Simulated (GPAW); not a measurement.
# The band structure of SrGaSiH

SrGaSiH in the trigonal space group P3m1; a = 4.188 Å and c = 5.003 Å. The plot shows bands computed with LDA in GPAW (a plane-wave cutoff of 600 eV). Dots are the computed points. Zero is the top of the valence band.

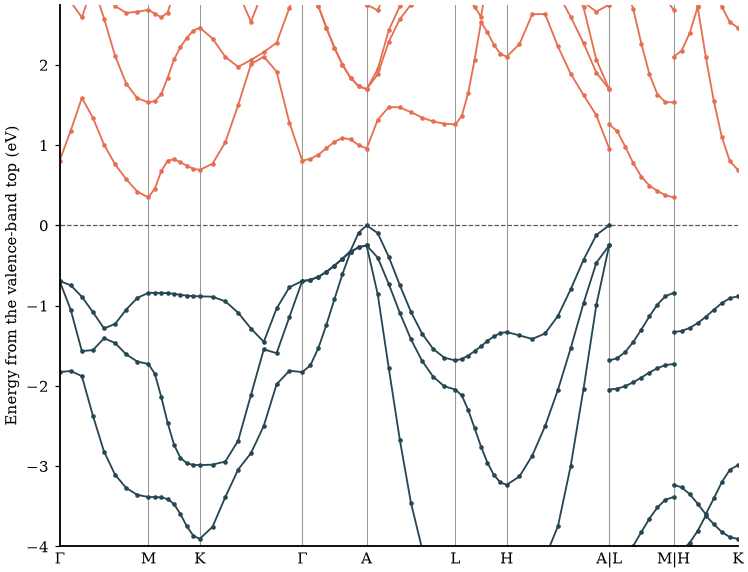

**Where on the path does the valence band peak?** At A.

**Where is the bottom of the conduction band?** At M.

**Is the gap on this path direct, and how large is it?** Indirect, 0.35 eV; the smallest vertical gap is 0.96 eV.

LDA as a rule gives too small a gap, so the measured one is probably larger.

Measured cost of this study's runs, whether or not they are used above (GPAW, LDA, SrGaSiH, 4 atoms, cutoff 600 eV), all on 4 MPI ranks of AMD EPYC 7R43 (Zen 3), shared host:

| run | k-mesh | wall time |
| --- | --- | --- |
| SCF | 6×6×6 | 12 s |
| bands | – | 18 s |

Each time is that of one step. Some steps read the files of earlier runs, which need not all be listed here.
